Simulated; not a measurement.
Run report: ZnSe, single-point calculation

- system: ZnSe (Imm2, 2 atoms in the cell)
- method: DFT LDA, scalar-relativistic, plane waves, PAW, PAW set soft_1, no spin polarisation

The structure derives from an entry of the Crystallography Open Database. Figures and captions count atoms from 1; the log counts them from 0 in places.

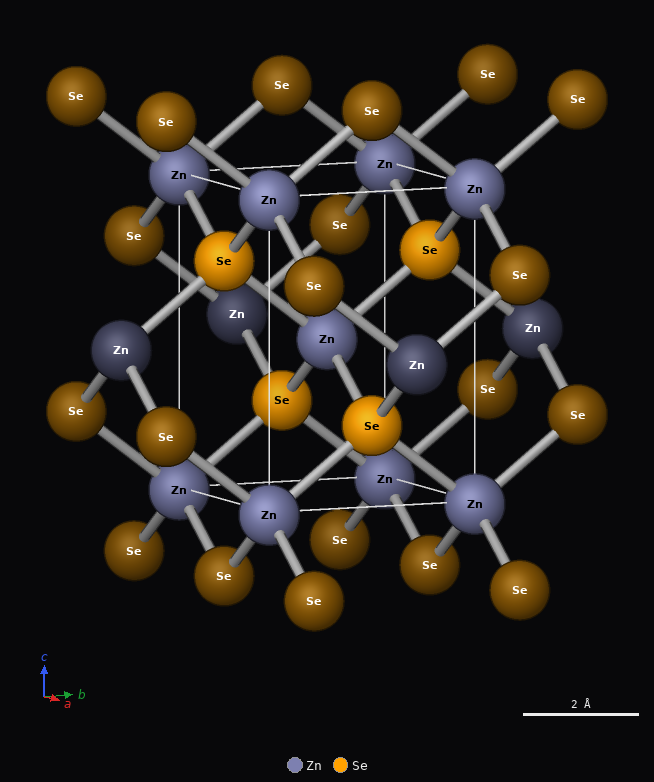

Fig. 1: The structure (ball-and-stick view of the cell 2 times as large as that of the calculation, set on its symmetry axes, seen slightly off an axis; neighbours outside the cell are drawn fainter). Near neighbours in the crystal (not all of them lie inside the picture): Zn has 4 Se at 2.34 to 2.44 Å; Se has 4 Zn at 2.34 to 2.44 Å.

The input:
```yaml
crystal:
  lattice:
    - [0.0, 2.760505705, 2.760505705]
    - [2.760505705, 0.0, 2.760505705]
    - [2.760505705, 2.760505705, 0.0]
  atoms:
    - { symbol: Zn, position: [0.0091068803, -0.0091068803, -0.0091068803] }
    - { symbol: Se, position: [0.7424604243, 0.7575395757, 0.7575395757] }
basis:
  ecutwfc: 520.0
kpoints:
  mp_grid: { grid: [8, 8, 8] }
hamiltonian:
  xc: lda
  pseudopotentials: { kind: paw, paw: { folder: soft_1 } }
scf:
  occupations: { method: gaussian, width: 0.05 }
output:
  forces: true
  stress: true
  eigenvalues: true
  write_density: true
  write_potential: true
  elf: true
  volumetric_format: npy
```

Launched with:
```bash
dft run input.yaml --threads 1 --pin off --max-ram 2048MiB --backend cpu --events-out ev --progress --plain --runs-dir out
```

What the program printed:
```
Warning: [file] the record states the generating functional pbe (its physics header spells it `PBE`), which answers neither for hamiltonian.xc's functional nor for the lda family's — results may be inconsistent (PPs are generated against a specific XC)
Warning: [file] the record states the generating functional pbe (its physics header spells it `PBE`), which answers neither for hamiltonian.xc's functional nor for the lda family's — results may be inconsistent (PPs are generated against a specific XC)
Engine: dft, aarch64-unknown-linux-gnu
Pseudopotentials: kind: paw
Pseudopotential: Zn, paw, valence charge 12, recommended cutoff 420 eV (normal), [file]
Pseudopotential: Se, paw, valence charge 16, recommended cutoff 420 eV (normal), [file]
Functional definition: SPW92
  exchange = slater_x
  correlation = pw_c
Crystal: 2 atoms, lattice volume = 42.072 Å³
Basis set: ecut = 520 eV, 1139 PW (Γ)
Bands: 18, of which v1, the nominal top of the filled ones, is band 14 counted from 1 (13 counted from 0)
Symmetry: 4 space group operations
Space group: Imm2 (ITA 44), of the structure as read, at distance tolerance 3.5e-5 Å
k-points: 95 of 512 (time reversal used)
Non-local potential: Zn, projectors of the file, l = 0: 2, l = 1: 2, l = 2: 3, l = 3: 1
Non-local potential: Se, projectors of the file, l = 0: 2, l = 1: 2, l = 2: 3, l = 3: 1
PAW form: soft (Blöchl's): semilocal exchange-correlation on the pseudo side does not see the compensation charge
PAW frozen core: Zn, regenerated for the run's functional, and the local potential with it (the file was generated under x = pbe(κ = 0.804, μ = 0.2195149727645171), c = pbe(β = 0.06672455060314922))
PAW frozen core: Se, regenerated for the run's functional, and the local potential with it (the file was generated under x = pbe(κ = 0.804, μ = 0.2195149727645171), c = pbe(β = 0.06672455060314922))
PAW one-centre angular grid: Zn, 590 points (default); XC on 64 Gauss nodes
PAW one-centre angular grid: Se, 590 points (default); XC on 64 Gauss nodes
Initial density: superposition of atomic densities (chi_scale 0.1, normalization cell, long waves kept (reshape's long-wave potential 0.00 eV rms))
Initial wavefunctions: pseudopotential atomic-orbital guess
Functional: x = slater, c = lda
SCF iter   1: F=—  HF=-8631.165719 eV  |F-HF|=—  |Δ(HF+E_count)|=         —  Δρ=6.03e-2  dr2=9.66e-1  ethr=3.10e-3  ⟨swp⟩=6.0  Hψ=9659  notcnv=0
preconditioner: auto → none  [insulator: Δε(μ)=1.234 eV  Ē_g=13.156 eV  σ=0.050 eV  W_gap=1.00  n_scr=14 (ndim 8)  ℏωp=24.3 eV  f_vac=0.029  D(μ)=0.00/eV (n_scr^D=0)  ε∞_Penn≈4.4]
SCF iter   2: F=—  HF=-8630.916836 eV  |F-HF|=—  |Δ(HF+E_count)|=   2.49e-1  Δρ=2.63e-2  dr2=1.77e-1  ethr=3.10e-3  ⟨swp⟩=3.0  Hψ=3924  notcnv=0
SCF iter   3: F=—  HF=-8630.835753 eV  |F-HF|=—  |Δ(HF+E_count)|=   8.11e-2  Δρ=1.20e-2  dr2=3.19e-2  ethr=6.30e-4  ⟨swp⟩=2.1  Hψ=3588  notcnv=0
SCF iter   4: F=—  HF=-8630.827703 eV  |F-HF|=—  |Δ(HF+E_count)|=   8.05e-3  Δρ=2.92e-3  dr2=1.91e-3  ethr=1.14e-4  ⟨swp⟩=2.0  Hψ=3339  notcnv=0
SCF iter   5: F=—  HF=-8630.828217 eV  |F-HF|=—  |Δ(HF+E_count)|=   5.14e-4  Δρ=9.70e-4  dr2=3.42e-4  ethr=6.83e-6  ⟨swp⟩=2.0  Hψ=3215  notcnv=0
SCF iter   6: F=—  HF=-8630.828228 eV  |F-HF|=—  |Δ(HF+E_count)|=   1.06e-5  Δρ=7.27e-5  dr2=1.24e-6  ethr=1.22e-6  ⟨swp⟩=2.0  Hψ=3039  notcnv=0
SCF iter   7: F=—  HF=-8630.828227 eV  |F-HF|=—  |Δ(HF+E_count)|=   1.08e-6  Δρ=2.73e-5  dr2=3.06e-7  ethr=3.57e-10  ⟨swp⟩=11.8  Hψ=17349  notcnv=0
SCF iter   8: F=-8630.828226 eV  HF=-8630.828226 eV  |F-HF|=2.09e-8  |Δ(HF+E_count)|=   1.75e-7  Δρ=1.08e-5  dr2=2.55e-8  ethr=3.57e-10  ⟨swp⟩=9.8  Hψ=14223  notcnv=0
SCF 1 converged in 8 iterations: F = -8630.828226 eV  dr2 = 2.55e-8
  Residual-converged pass: ⟨swp⟩=1.0  Hψ=2091  notcnv=0  max |occ|·‖R‖ = 7.1e-9 eV (tolerance 1.0e-8 eV)  dr2=2.55e-8  dr2_onsite=1.28e-8  max |Δocc| = 5.2e-81
  greatest PAW one-centre occupation: 1.000 electrons in one spin orbital (limit 2), on the Se atom at site 1 (counted from 0), in its partial waves of l = 2
```

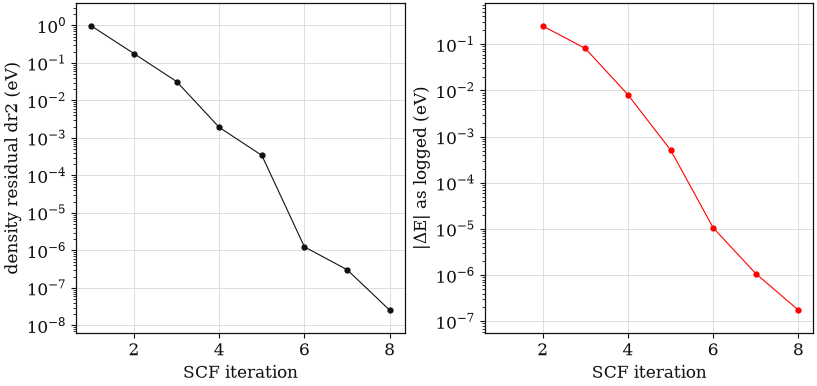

Fig. 2: Convergence of the self-consistent field: density residual dr2 and size of the energy change against the SCF iteration. The residual falls at every step.

```
SCF converged after 8 iterations
Free energy (F): -8630.828226 eV
Harris-Foulkes:  -8630.828226 eV  (|F-HF|=2.09e-8)
Internal energy: -8630.828226 eV  (E = F + TS)
E sigma→0 (E₀):  -8630.828226 eV
Fermi energy:    8.043013 eV
--- Per-component energies (eV) ---
  E_band       = -376.902438
  E_kinetic    = 261.452891
  E_local      = -4732.910068  (includes V_loc(G=0)·N_el)
  E_nonlocal   = 472.098933
  E_hartree    = 2191.676652
  E_xc         = -163.529925
  E_vxc        = -143.516792  (∫ρ·V_xc dr)
  E_paw        = -3871.363284  (= ΣΔE_a)
  E_vpaw       = -617.386679  (= ΣTr[D̂ρ^β])
  E_aug_tail   = 0.000087  (compensation charges beyond the density's cutoff)
  E_ewald      = -2792.028016
  E_core_change = 3.774503  (= ΣΔE_core)
  E_smearing   = -0.000000  (= −TS)
  E_closure    = -0.000000  (closes the sum)
  Σ components = -8630.828226   (vs F -8630.828226, Δ=0.00e0)
--- Forces (eV/Å), atoms counted from 1 ---
  atom   1  Zn     0.62131475     0.00000000     0.00000000
  atom   2  Se    -0.62132660    -0.00000000    -0.00000000
  max |Σ_I F_I| component: 1.19e-5 eV/Å
--- Stress (GPa, compression-positive) ---
        1.974271       0.000000      -0.000000
        0.000000       2.296548       2.561564
       -0.000000       2.561564       2.296548
  P = ⅓ Tr σ = 2.1891 GPa (21.891 kbar)
--- Band table (eV; the first three rows and the last of 95) ---
  k-point 0: bands = ["-39.9165", "-39.9151", "-39.9031", "-39.9007", "-39.8969", "-6.5528", "0.2664", "0.3271", "0.3914", "0.7629", "0.7674", "7.1935", "7.3312", "7.4089", "8.6771", "12.9519", "12.9998", "13.1081"]
  k-point 1: bands = ["-39.9165", "-39.9151", "-39.9031", "-39.9007", "-39.8968", "-6.4377", "0.2852", "0.3355", "0.3990", "0.7614", "0.7676", "5.9515", "7.0180", "7.2035", "9.6759", "12.9252", "13.2350", "13.3990"]
  k-point 2: bands = ["-39.9164", "-39.9151", "-39.9031", "-39.9007", "-39.8967", "-6.1368", "0.3276", "0.3667", "0.4429", "0.7625", "0.7744", "4.0738", "6.6459", "6.8757", "10.0176", "13.4763", "13.8352", "13.9463"]
  k-point 94: bands = ["-39.9166", "-39.9147", "-39.9031", "-39.9007", "-39.8966", "-5.2865", "0.4387", "0.5793", "0.6985", "0.7310", "1.1303", "2.1689", "4.2023", "4.2393", "12.6100", "13.0915", "14.3617", "14.9079"]
```

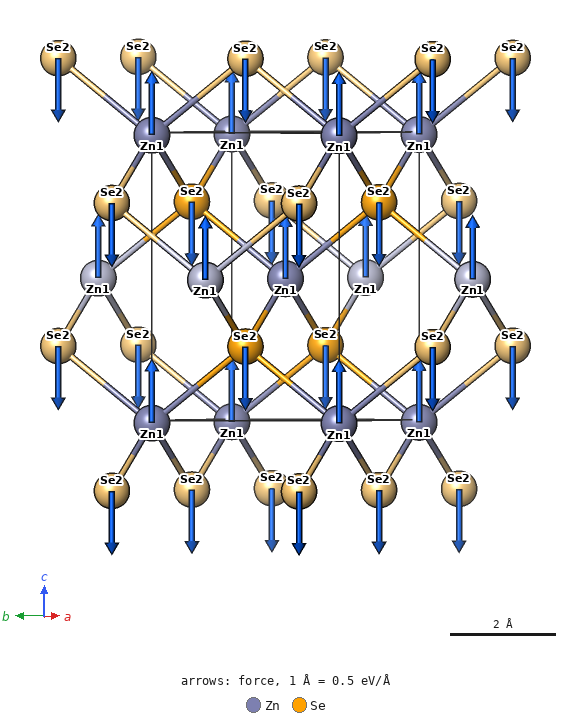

Fig. 3: Forces on the atoms as blue arrows (ball-and-stick view of the cell 2 times as large as that of the calculation, set on its symmetry axes, seen at an oblique angle; neighbours outside the cell are drawn fainter; atoms are numbered from 1 in the order of the input). The largest act on Se2 (0.62 eV/Å); Zn1 (0.62 eV/Å). The geometry is not a stationary point of this energy.

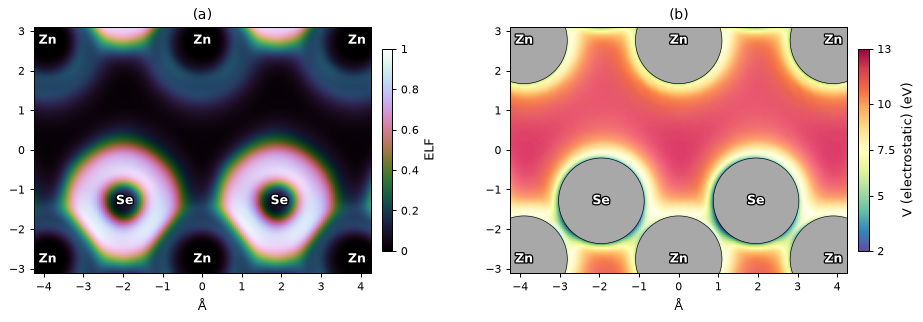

Fig. 4: (a) ELF; (b) electrostatic potential (local pseudopotential plus Hartree) felt by an electron on the (100) plane of the conventional cell. Grey discs, where drawn, cover atomic cores. The section cuts through Zn and Se sites. Zn–Se (2.44 Å): the ELF is about 0.60 at the midpoint. Outside the cores the potential energy rises away from the atoms and is highest about 2.3 Å from the nearest atoms; outside the discs it spans about 10 eV, and its zero is arbitrary. The fields are those of the smooth PAW valence density.

Key numbers:

| quantity | value |
| --- | --- |
| outcome | converged |
| space group (tolerance 0.01 Å) | Imm2 (44) |
| electrons treated | 28 |
| free energy | −8630.8282 eV |
| Fermi energy | 8.043 eV |
| gap on the k-point mesh | 1.27 eV |
| pressure | 2.19 GPa |
| largest force (length of the vector) | 0.621 eV/Å |
| hardware | 1 thread of Arm Neoverse N1, 98 GiB of memory available, shared host |
| wall time | 30 s |
| peak memory | 0.37 GiB |

The program warns: the PAW datasets were made with another functional.
